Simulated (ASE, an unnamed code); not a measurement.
# NaH9C4O7 (P-1) (84 atoms): cheaper and dearer calculations compared, part 2 of 4

One fixed geometry of NaH9C4O7 (P-1) (84 atoms) is solved on a ladder of settings. A setting counts as converged where the r.m.s. difference of forces stays under 1 % of the r.m.s. force.

unnamed code; Kohn-Sham DFT, PBE+D3(BJ), PAW (set soft_2), plane waves.

So far. Step 3 (Γ point alone): Forces differ from the reference by 23 meV/Å r.m.s., 4.9 % of their size, over a tolerance of 1 %; the energy by +2.6 meV/atom and the pressure by +0.046 GPa. The setting is coarser than the default on purpose. Step 4 (Own harder PAW set (930 eV)): Forces differ from the reference by 8.9 meV/Å r.m.s., 1.9 % of their size; the pressure by -0.029 GPa. It took 32 s and 12 cycles; the reference's time can't be set against it, since the two runs asked for unlike analyses.

### 5. Cutoff 300 eV

A lower cutoff means fewer plane waves; the question is what that does to the forces. It goes from 420 to 300 eV.

This step: Kohn-Sham DFT, PBE+D3(BJ), PAW (set soft_2), plane waves (unnamed code).

Contents of input.yaml:

```yaml
crystal:
  lattice:
    - [11.912, 0.0, 0.0]
    - [-1.13193, 6.29098, 0.0]
    - [-0.30376, -2.8479, 10.85864]
  atoms:
    [... the 84 atom lines of step 2 ...]
kpoints:
  mp_grid: { grid: [1, 2, 1] }
hamiltonian:
  xc: pbe
  dispersion: d3bj
scf:
  occupations: { method: gaussian, width: 0.025 }
output:
  forces: true
  stress: true
  populations: true
  dos:
    method: { smearing: { sigma: 0.08 } }
    de: 0.1
    projected: { site_lists: { C: [C], H: [H], Na: [Na], O: [O] } }
  eigenvalues: true
basis:
  ecutwfc: "300 eV"
```

Started as:

```bash
> dft run input.yaml --threads 4 --pin off --max-ram 8192MiB --backend cpu --events-out ev --progress --plain --runs-dir out
```

Numbers of over 12 decimals in the logs are rounded to 6 here.

Output:

```text
Warning: basis.ecutwfc = 300 eV is below the records' recommended 420 eV, and the density's cutoff is lower with it unless basis.ecutrho_ratio is high enough to keep the records' density cutoff: compare with a run at a higher cutoff
[...]
Crystal: 84 atoms, lattice volume = 813.726 Å³
Basis set: ecut = 300 eV, 9569 PW (Γ), exchange–correlation on 144×80×128 points (8 copies of the dense FFT grid, shifted against one another)
Bands: 236, of which v1, the nominal top of the filled ones, is band 152 counted from 1 (151 counted from 0)
Symmetry: 4 space group operations
[...]
k-points: 2
[...]
SCF iter   1: F=—  HF=-26417.314672 eV  |F-HF|=—  |Δ(HF+E_count)|=         —  Δρ=1.68e-2  dr2=1.06e0  ethr=1.77e-3  ⟨swp⟩=6.0  Hψ=2122  notcnv=0  defer=32
[...]
SCF iter  11: F=-26417.095802 eV  HF=-26417.095802 eV  |F-HF|=4.48e-9  |Δ(HF+E_count)|=   2.73e-8  Δρ=9.66e-7  dr2=7.54e-9  ethr=3.29e-11  ⟨swp⟩=4.0  Hψ=1247  notcnv=0
SCF 1 converged in 11 iterations: F = -26417.095802 eV  dr2 = 7.54e-9
[...]
SCF converged after 11 iterations
Free energy (F): -26417.095802 eV
[...]
Internal energy: -26417.095802 eV  (E = F + TS)
E sigma→0 (E₀):  -26417.095802 eV
Fermi energy:    1.273722 eV
[...]
--- Forces (eV/Å), atoms counted from 1 ---
  atom   1  Na     0.02912658     0.05878437     0.08986009
  atom   2  Na    -0.02912658    -0.05878437    -0.08986009
  atom   3  H     -0.26734475    -0.05532871    -1.15808299
  atom   4  H      0.26734475     0.05532871     1.15808299
  atom   5  H     -0.10046654     0.18843980     0.25366729
  atom   6  H      0.10046654    -0.18843980    -0.25366729
  atom   7  H     -0.20767255    -0.02642825    -0.00573212
  atom   8  H      0.20767255     0.02642825     0.00573212
  atom   9  H      0.13997762     0.06776489    -0.12725442
  atom  10  H     -0.13997762    -0.06776489     0.12725442
  atom  11  H      0.12361278    -0.12564219    -0.10756657
  atom  12  H     -0.12361278     0.12564219     0.10756657
  atom  13  H     -0.09804443     0.05381265    -0.20330325
  atom  14  H      0.09804443    -0.05381265     0.20330325
[...]
atom  83  O      0.01545672     0.59580248     0.16790732
  atom  84  O     -0.01545672    -0.59580248    -0.16790732
  max |Σ_I F_I| component: 8.88e-16 eV/Å
--- Stress (GPa, compression-positive) ---
        2.722463       0.030776       0.534072
        0.030776      -0.135571      -0.335650
        0.534070      -0.335650       5.707182
  P = ⅓ Tr σ = 2.7647 GPa (27.647 kbar)
--- Band table (eV) ---
[...]
--- Löwdin populations: 84 sites ---
  site symbol       q [e]
     0     Na      8.2298
     1     Na      8.2298
     2      H      0.6190
[...]
83      O      6.7552
  spilling = 0.009898 (of n_electrons = 304.000000)
```

Run time: 5.8 s. Hardware: 4 threads of Intel Xeon Platinum 8488C (Sapphire Rapids), shared host; peak memory 1.4 GiB.

The program notes that the cutoff lies under the one recommended for these potentials.

Forces differ from the reference by 83 meV/Å r.m.s., 18 % of their size, far over a tolerance of 1 %; the energy by +200 meV/atom, the pressure by +0.54 GPa and the gap by +0.0057 eV. The setting is coarser than the default on purpose.

### 6. Functional HSE06+D3(BJ)

HSE06 mixes in a quarter of exact exchange at short range, which counters self-interaction, at a higher cost. Besides, the parameters of the dispersion term change with the functional.

This step: Kohn-Sham DFT, HSE06+D3(BJ), PAW (set soft_2), plane waves (unnamed code).

input.yaml, the sections that differ from step 5:

```yaml
hamiltonian:
  xc: hse06
  dispersion: d3bj
output:
  forces: true
  stress: true
  populations: intrinsic
  dos:
    method: { smearing: { sigma: 0.15 } }
    de: 0.1
    projected: { site_lists: { C: [C], H: [H], Na: [Na], O: [O] } }
  eigenvalues: true
# crystal, kpoints, scf: as in step 5
# basis: removed
```

Output:

```text
Warning: output.stress: scf.convergence.dr2_threshold = 1e-7 eV (the SCF's general default) is looser than the 1.6e-9 eV advised for a printed stress (1e-10 eV for each atom of the cell: 84, of which 16 are counted). What an SCF threshold leaves in a stress goes as its square root, and in the free energy as the threshold itself, and one threshold admits the most on a small cell: [...]
Warning: output.stress: scf.exx.energy_threshold = 1e-6 eV is looser than the 1.6e-7 eV advised for a stress under a hybrid functional (1e-8 eV for each atom of the cell: 84, of which 16 are counted). Every SCF of the exchange loop can meet its threshold on dr2 while the loop round them stops early: [...]
exact exchange: scf.exx.singularity resolves to wigner_seitz, which cuts the screened interaction at the faces of the exchange supercell's Wigner-Seitz cell, so that each pair interacts once, at the shortest of its separations (the periodic images that this leaves out come, [...]
[...]
Crystal: 84 atoms, lattice volume = 813.726 Å³
Basis set: ecut = 420 eV, 15905 PW (Γ), exchange–correlation on 160×90×160 points (8 copies of the dense FFT grid, shifted against one another)
Bands: 236, of which v1, the nominal top of the filled ones, is band 152 counted from 1 (151 counted from 0)
Symmetry: 4 space group operations
[...]
k-points: 2
[...]
SCF iter   1: F=—  HF=-26433.604298 eV  |F-HF|=—  |Δ(HF+E_count)|=         —  Δρ=5.53e-3  dr2=6.51e-1  ethr=1.77e-3  ⟨swp⟩=13.5  Hψ=2492  notcnv=0
[...]
iter 5 solved again at ethr=3.06e-7 eV; its pass at ethr=3.81e-6 eV (dr2=9.30e-4 eV) is discarded
SCF iter   5: F=-26433.354600 eV  HF=-26433.354839 eV  |F-HF|=2.39e-4  |Δ(HF+E_count)|=   1.81e-3  Δρ=4.45e-4  dr2=8.76e-4  ethr=3.06e-7  ⟨swp⟩=3.0  Hψ=1600  notcnv=0
SCF 1 stopped early in 5 iterations: F = -26433.354600 eV  dr2 = 8.76e-4
[...]
Exchange kernel: α = 0.2500, screened, ω = 0.2079 Å⁻¹, Wigner–Seitz truncation, v(0) = 974.7391 eV·Å³, q-mesh 1×2×1, nearest image of the exchange supercell L = 11.23 Å, pair-density grid 60×36×54, without the augmentation charges, whose exchange is taken in its separable form by FFT convolution over the k-point mesh (sized by the pseudopotential files, [...]
Frozen-core exchange: fock
SCF iter   1: F=—  HF=-26428.881183 eV  |F-HF|=—  |Δ(HF+E_count)|=         —  Δρ=8.23e-3  dr2=4.41e-1  ethr=2.88e-6  ⟨swp⟩=12.0  Hψ=2487  notcnv=0
[...]
SCF iter   7: F=—  HF=-26428.829097 eV  |F-HF|=—  |Δ(HF+E_count)|=   4.05e-4  Δρ=8.26e-5  dr2=4.66e-5  ethr=2.18e-7  ⟨swp⟩=4.0  Hψ=987  notcnv=0
SCF iter   8: F=-26428.829089 eV  HF=-26428.829088 eV  |F-HF|=1.10e-6  |Δ(HF+E_count)|=   9.33e-6  Δρ=2.68e-5  dr2=1.84e-5  ethr=1.02e-8  ⟨swp⟩=3.5  Hψ=1050  notcnv=0
SCF 2 stopped early in 8 iterations: F = -26428.829089 eV  dr2 = 1.84e-5
  Residual-converged pass: ⟨swp⟩=4.0  Hψ=1084  notcnv=0  max |occ|·‖R‖ = 6.5e-6 eV (tolerance 6.7e-6 eV)  dr2=1.84e-5  dr2_onsite=2.14e-7  max |Δocc| = 0.0e0
hybrid outer 1: dexx = +1.095e-1 eV, tail = 2.61e-4 eV
[...]
Frozen-core exchange: fock
SCF iter   1: F=—  HF=-26428.829513 eV  |F-HF|=—  |Δ(HF+E_count)|=         —  Δρ=7.22e-5  dr2=4.00e-5  ethr=4.29e-7  ⟨swp⟩=8.5  Hψ=1277  notcnv=0
[...]
SCF iter   5: F=—  HF=-26428.829507 eV  |F-HF|=—  |Δ(HF+E_count)|=   8.42e-8  Δρ=2.93e-6  dr2=4.87e-8  ethr=1.56e-11  ⟨swp⟩=8.0  Hψ=1366  notcnv=0
SCF iter   6: F=-26428.829507 eV  HF=-26428.829507 eV  |F-HF|=6.86e-9  |Δ(HF+E_count)|=   1.03e-8  Δρ=9.60e-7  dr2=7.91e-9  ethr=1.55e-11  ⟨swp⟩=3.0  Hψ=939  notcnv=0
SCF 3 converged in 6 iterations: F = -26428.829507 eV  dr2 = 7.91e-9
[...]
hybrid outer 2: dexx = +3.625e-6 eV, tail = 9.12e-8 eV, Δε = 2.74e-3 eV (about 5.90e-5 eV left of the loop's levels), ΔF = 1.68e-2 eV/Å (tail 1.60e-3)
[...]
Frozen-core exchange: fock
SCF iter   1: F=—  HF=-26428.829507 eV  |F-HF|=—  |Δ(HF+E_count)|=         —  Δρ=2.01e-6  dr2=1.57e-8  ethr=1.50e-10  ⟨swp⟩=11.5  Hψ=1447  notcnv=0
[...]
SCF iter   2: F=-26428.829507 eV  HF=-26428.829507 eV  |F-HF|=8.22e-10  |Δ(HF+E_count)|=   3.97e-9  Δρ=7.25e-7  dr2=2.13e-9  ethr=5.61e-12 (applied; sched 4.56e-12)  ⟨swp⟩=3.0  Hψ=957  notcnv=0
SCF 4 converged in 2 iterations: F = -26428.829507 eV  dr2 = 2.13e-9
[...]
hybrid SCF converged: 3 outer / 16 inner (+5 warm-up), last move |dexx| = 3.34e-9 eV, tail = 4.48e-9 eV
Stability not checked: this state was not tested for a lower state beside it, because the functional holds exact exchange (a hybrid, or Hartree-Fock), whose exchange loop this test does not read (fock_operator; see scf.lower_state_search)
Free energy (F): -26428.829507 eV
Frozen-core exchange: fock
[...]
Internal energy: -26428.829507 eV  (E = F + TS)
E sigma→0 (E₀):  -26428.829507 eV
Fermi energy:    0.829780 eV
[...]
Σ components = -26428.829507   (vs F -26428.829507, Δ=-3.64e-12)
--- Forces (eV/Å), atoms counted from 1 ---
  atom   1  Na     0.04063883     0.05733164     0.09431460
  atom   2  Na    -0.04063883    -0.05733164    -0.09431460
  atom   3  H     -0.21740121    -0.09920319    -0.69196415
  atom   4  H      0.21740121     0.09920319     0.69196415
[...]
atom  84  O      0.12413507    -0.04425052    -0.25391792
  max |Σ_I F_I| component: 2.22e-16 eV/Å
--- Stress (GPa, compression-positive) ---
       -1.798222       0.095982       0.269392
        0.095983      -1.145125      -0.258688
        0.269390      -0.258689      -0.644239
  P = ⅓ Tr σ = -1.1959 GPa (-11.959 kbar)
--- Band table (eV) ---
[...]
--- intrinsic populations: 84 sites ---
  site symbol       q [e]
     0     Na      8.2150
     1     Na      8.2150
     2      H      0.6178
[...]
83      O      6.8313
  spilling = 0.000000 (of n_electrons = 304.000000)
```

Wall time 3.7 min (4 threads); peak memory 4.5 GiB; 14 min of CPU time.

The program notes that the exchange threshold is loose for the stress and the SCF threshold is loose for the stress.

Forces differ from the reference by 395 meV/Å r.m.s., 84 % of their size; the pressure by -3.4 GPa and the gap by +1.7 eV. It took 3.7 min and 21 cycles; the reference's time can't be set against it, since the two runs asked for unlike analyses.

Read from the output:

```
free energy                                      : -26428.8295 eV
free energy per atom                             : -314.6289 eV/atom
SCF cycles                                       : 21
pressure                                         : -1.196 GPa
r.m.s. force component                           : 0.315 eV/Å
longest force                                    : 0.9478 eV/Å
Fermi energy                                     : 0.8298 eV
gap (highest filled to lowest empty level) : 4.754 eV
```

Length of the force by element and coordination:

```csv
element,coordination,atoms,mean length of the force (eV/Å),spread,least,most
C,all,16,0.541,0.0859,0.406,0.622
H,all,36,0.538,0.225,0.205,0.948
Na,all,4,0.118,0,0.118,0.118
O,all,28,0.475,0.239,0.228,0.876
O,1,8,0.381,8.0e-4,0.38,0.382
O,2,8,0.552,0.324,0.228,0.876
O,3,4,0.362,0,0.362,0.362
O,4,8,0.547,0.261,0.286,0.808
```

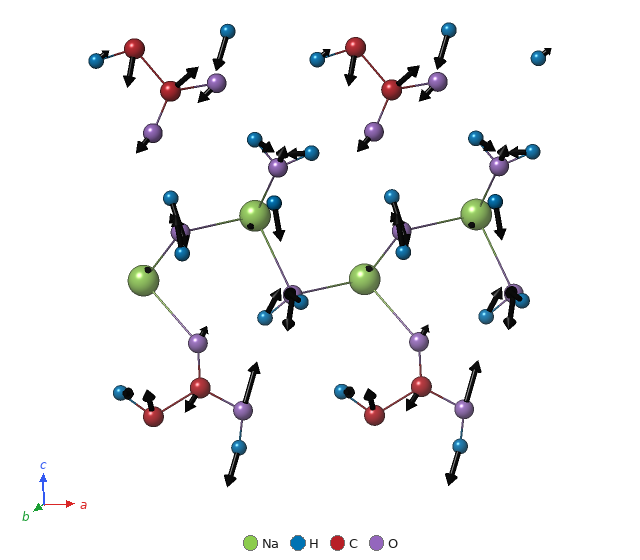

Forces as arrows; the longest in the cell is 0.948 eV/Å. Drawn is a slice 4 Å thick, seen along the normal of the ac plane. Bonds to atoms that aren't drawn are left out.

Intrinsic-atomic-orbital charges by element and coordination:

```csv
element,coordination,atoms,mean charge (e),spread,least,most
C,all,16,0.178,0.386,-0.218,0.568
H,all,36,0.347,0.076,0.198,0.392
Na,all,4,0.785,0,0.785,0.785
O,all,28,-0.660,0.139,-0.831,-0.515
O,1,8,-0.562,0.0054,-0.567,-0.557
O,2,8,-0.519,0.0042,-0.523,-0.515
O,3,4,-0.807,0,-0.807,-0.807
O,4,8,-0.824,0.0072,-0.831,-0.817
```

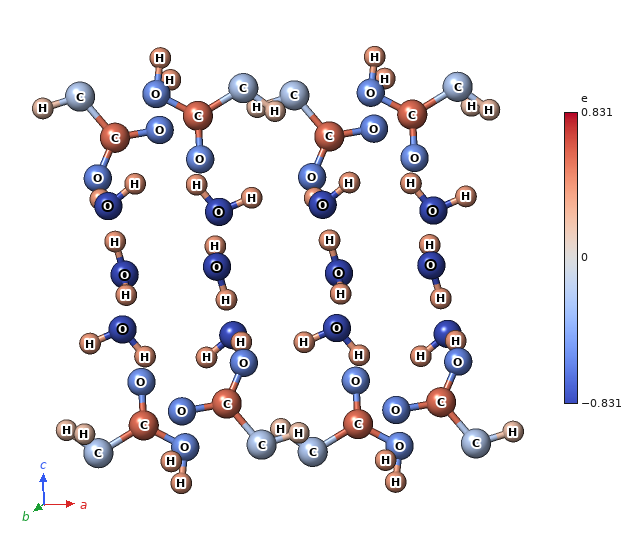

Atoms coloured by intrinsic-atomic-orbital charge. Drawn is a slice 4 Å thick, seen along the normal of the ac plane. Bonds to atoms that aren't drawn are left out.

Density of states as counts of states in windows of 1 eV (from the Fermi level), total and the larger projections:

```csv
from (eV),to (eV),total,O p,C p,H s,C s
-18,-17,4.7,0.0,1.1,0.4,2.9
-17,-16,3.3,0.0,0.8,0.3,2.1
-16,-14,0.0,0.0,0.0,0.0,0.0
-14,-13,7.9,0.7,3.4,0.5,2.6
-13,-12,2.2,1.1,0.3,0.3,0.2
-12,-11,5.9,3.2,0.7,0.9,0.5
-11,-10,8.0,2.1,4.2,0.5,0.6
-10,-9,12.2,7.2,1.3,2.5,0.3
-9,-8,28.4,16.3,4.2,5.2,0.4
-8,-7,18.2,10.5,5.5,0.7,0.0
-7,-6,21.4,10.2,7.5,2.4,0.5
-6,-5,24.2,17.9,2.1,1.6,0.1
-5,-4,8.5,6.9,0.5,0.3,0.0
-4,-3,33.4,30.0,2.6,0.1,0.1
-3,-2,37.9,30.3,6.2,0.6,0.4
-2,2,0.0,0.0,0.0,0.0,0.0
2,3,6.7,1.7,4.8,0.0,0.0
3,4,1.3,0.3,0.9,0.0,0.0
4,5,0.1,0.0,0.0,0.0,0.0
```

Between -26 and -18 eV lie 80 more states.

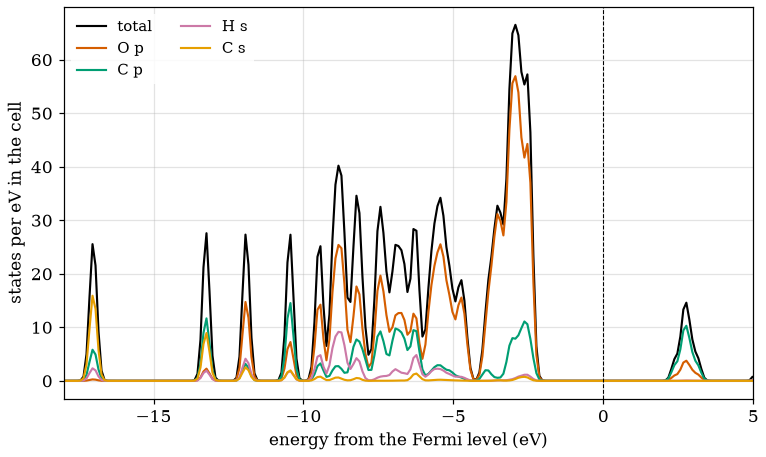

Total and projected density of states, with the broadening of the input.

The levels nearest the highest filled one (over half full), pooled over k-points and spins:

```csv
level less the highest filled one (eV),occupation
-0.0845,2
-0.0775,2
-0.0713,2
-0.0699,2
-0.0055,2
0,2
4.75,0
4.98,0
5.08,0
5.10,0
5.13,0
5.23,0
```

### 7. Functional RPBE+D3(BJ)

This functional strengthens the gradient correction of exchange, which tends to weaken binding against PBE. Besides, the parameters of the dispersion term change with the functional.

This step: Kohn-Sham DFT, RPBE+D3(BJ), PAW (set soft_2), plane waves (unnamed code).

input.yaml: that of step 6 with these lines changed.

```diff
@@ -10,3 +10,3 @@
 hamiltonian:
-  xc: hse06
+  xc: rpbe
   dispersion: d3bj
```

Output:

```text
[...]
Crystal: 84 atoms, lattice volume = 813.726 Å³
Basis set: ecut = 420 eV, 15905 PW (Γ), exchange–correlation on 160×90×160 points (8 copies of the dense FFT grid, shifted against one another)
Bands: 236, of which v1, the nominal top of the filled ones, is band 152 counted from 1 (151 counted from 0)
Symmetry: 4 space group operations
[...]
k-points: 2
[...]
SCF iter   1: F=—  HF=-26529.898748 eV  |F-HF|=—  |Δ(HF+E_count)|=         —  Δρ=6.61e-3  dr2=6.81e-1  ethr=1.77e-3  ⟨swp⟩=6.0  Hψ=2123  notcnv=0  defer=20
[...]
SCF iter   9: F=—  HF=-26529.645270 eV  |F-HF|=—  |Δ(HF+E_count)|=   1.13e-6  Δρ=6.02e-6  dr2=2.60e-7  ethr=3.36e-10  ⟨swp⟩=2.0  Hψ=600  notcnv=0  defer=160
SCF iter  10: F=-26529.645271 eV  HF=-26529.645271 eV  |F-HF|=4.48e-9  |Δ(HF+E_count)|=   1.38e-7  Δρ=2.82e-6  dr2=5.13e-8  ethr=3.29e-11  ⟨swp⟩=13.5  Hψ=3078  notcnv=0
SCF 1 converged in 10 iterations: F = -26529.645271 eV  dr2 = 5.13e-8
[...]
SCF converged after 10 iterations
Free energy (F): -26529.645271 eV
[...]
Internal energy: -26529.645271 eV  (E = F + TS)
E sigma→0 (E₀):  -26529.645271 eV
Fermi energy:    1.462834 eV
[...]
Σ components = -26529.645271   (vs F -26529.645271, Δ=0.00e0)
--- Forces (eV/Å), atoms counted from 1 ---
  atom   1  Na     0.06079279    -0.01272367     0.21023331
  atom   2  Na    -0.06079279     0.01272367    -0.21023331
  atom   3  H     -0.30229511    -0.05749963    -1.04310729
  atom   4  H      0.30229511     0.05749963     1.04310729
[...]
atom  84  O     -0.00955011    -0.58325631    -0.18855150
  max |Σ_I F_I| component: 6.59e-16 eV/Å
--- Stress (GPa, compression-positive) ---
        1.946862      -0.049368       0.620743
       -0.049368      -0.346225      -0.234800
        0.620740      -0.234800       5.142435
  P = ⅓ Tr σ = 2.2477 GPa (22.477 kbar)
--- Band table (eV) ---
[...]
--- intrinsic populations: 84 sites ---
  site symbol       q [e]
     0     Na      8.2230
     1     Na      8.2230
     2      H      0.6308
[...]
83      O      6.8190
  spilling = 0.000000 (of n_electrons = 304.000000)
```

It took 8.3 s on 4 threads; peak memory 2 GiB; 31 s of CPU time.

Forces differ from the reference by 82 meV/Å r.m.s., 17 % of their size; the pressure by +0.026 GPa and the gap by +0.034 eV.

### 8. Cutoff 500 eV

The basis is enlarged, to see how much basis error the reference still holds. It goes from 420 to 500 eV.

This step: Kohn-Sham DFT, PBE+D3(BJ), PAW (set soft_2), plane waves (unnamed code).

input.yaml: that of step 7 with these lines changed.

```diff
@@ -10,3 +10,3 @@
 hamiltonian:
-  xc: rpbe
+  xc: pbe
   dispersion: d3bj
@@ -17,3 +17,3 @@
   stress: true
-  populations: intrinsic
+  populations: true
   dos:
@@ -23 +23,3 @@
   eigenvalues: true
+basis:
+  ecutwfc: "500 eV"
```

Output:

```text
[...]
Crystal: 84 atoms, lattice volume = 813.726 Å³
Basis set: ecut = 500 eV, 20671 PW (Γ), exchange–correlation on 180×96×180 points (8 copies of the dense FFT grid, shifted against one another)
Bands: 236, of which v1, the nominal top of the filled ones, is band 152 counted from 1 (151 counted from 0)
Symmetry: 4 space group operations
[...]
k-points: 2
[...]
SCF iter   1: F=—  HF=-26434.479999 eV  |F-HF|=—  |Δ(HF+E_count)|=         —  Δρ=5.67e-3  dr2=6.45e-1  ethr=1.77e-3  ⟨swp⟩=6.0  Hψ=2120  notcnv=0  defer=36
[...]
SCF iter   9: F=—  HF=-26434.221935 eV  |F-HF|=—  |Δ(HF+E_count)|=   1.28e-6  Δρ=7.67e-6  dr2=3.73e-7  ethr=4.73e-10  ⟨swp⟩=2.0  Hψ=608  notcnv=0  defer=160
SCF iter  10: F=-26434.221935 eV  HF=-26434.221935 eV  |F-HF|=2.55e-8  |Δ(HF+E_count)|=   1.50e-7  Δρ=2.69e-6  dr2=5.35e-8  ethr=3.29e-11  ⟨swp⟩=13.5  Hψ=3160  notcnv=0
SCF 1 converged in 10 iterations: F = -26434.221935 eV  dr2 = 5.35e-8
[...]
SCF converged after 10 iterations
Free energy (F): -26434.221935 eV
[...]
Internal energy: -26434.221935 eV  (E = F + TS)
E sigma→0 (E₀):  -26434.221935 eV
Fermi energy:    1.268382 eV
[...]
Σ components = -26434.221935   (vs F -26434.221935, Δ=0.00e0)
--- Forces (eV/Å), atoms counted from 1 ---
  atom   1  Na     0.02936386     0.05858483     0.08656583
  atom   2  Na    -0.02936386    -0.05858483    -0.08656583
  atom   3  H     -0.25774654    -0.05758127    -1.13985685
  atom   4  H      0.25774654     0.05758127     1.13985685
[...]
atom  84  O     -0.02075269    -0.61730998    -0.18286885
  max |Σ_I F_I| component: 4.44e-16 eV/Å
--- Stress (GPa, compression-positive) ---
        1.966848      -0.026455       0.568727
       -0.026454      -0.192627      -0.298863
        0.568724      -0.298864       4.822198
  P = ⅓ Tr σ = 2.1988 GPa (21.988 kbar)
--- Band table (eV) ---
[...]
--- Löwdin populations: 84 sites ---
  site symbol       q [e]
     0     Na      8.2330
     1     Na      8.2330
     2      H      0.6239
[...]
83      O      6.7408
  spilling = 0.010150 (of n_electrons = 304.000000)
```

Elapsed: 11 s, on 4 threads; peak memory 2.5 GiB; 40 s of CPU time.

Forces differ from the reference by 5.1 meV/Å r.m.s., 1.1 % of their size, over a tolerance of 1 %; the energy by -3.7 meV/atom and the pressure by -0.022 GPa. This is the tighter run, so the reference isn't converged in this setting (nor is this run shown to be).

(Part 2 of 4 ends here.)

[Logs are printed without paths, hosts, clocks, repeated set-up lines and the standing remarks that a program may print on its own settings, such as how far it seeks lower states.]

[Hosts, paths, dates, database ids (printed as entryN), source tags and the programs' standing remarks are cut or masked in the printed files.]
